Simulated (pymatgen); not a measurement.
# CrAg₂O₄: X-ray powder diffraction

CrAg₂O₄, orthorhombic, space group Pnma (No. 62), a = 10.063 Å, b = 7.029 Å and c = 5.540 Å. This is a computed pattern, not a measured one: kinematic X-ray intensities for Cu Kα₁ radiation (1.5406 Å) from 0° to 40°, with the atoms at rest and neutral spherical atoms. Lines under 0.5 % of the strongest are left out.

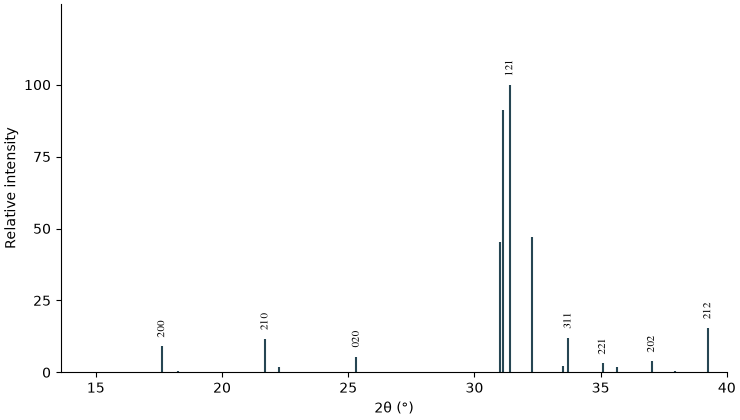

The highest line, (121), stands at 2θ = 31.40° (d = 2.846 Å). The next strongest, (301) at 31.14°, reaches 91 % of it. Four lines reach a fifth of the strongest: (220), (301), (121) and (002). Towards low angles the pattern ends with (200) at 17.61°, from planes 5.032 Å apart.

Measured cost: 2.5 s on 1 thread of Arm Neoverse N1, shared host (pymatgen, X-ray powder pattern, CrAg2O4).
